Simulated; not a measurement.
# Band structure of SnPt₃

SnPt₃, cubic, space group Pm3̄m (No. 221), with a = 4.000 Å. The plot shows bands calculated with the LDA functional (a plane-wave cutoff of 420 eV and 8 × 8 × 8 k-points). Dots are the computed points. Zero is the Fermi level.

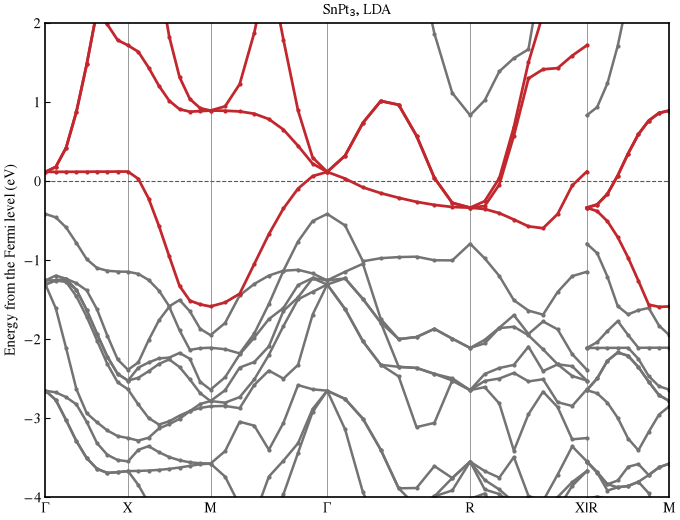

There is no gap: three bands pass through the Fermi level on the path. The lowest of them runs from −1.59 eV between M and R (about 13 % of the way from M) to 0.12 eV at X. Another, higher up, runs from −0.34 eV at R to 2.16 eV between X and Γ (about 37 % of the way from X). No spin–orbit coupling is included, which for Pt and Sn changes the bands noticeably.

Cost of the run (SCF, states at listed k-points, bands and DOS, LDA, SnPt3, 4 atoms, k-mesh 8×8×8, cutoff 420 eV, dense mesh 12×12×12): 13 s of wall time on 4 threads of Intel Xeon Platinum 8259CL at 2.50GHz (Skylake/Cascade Lake), shared host.
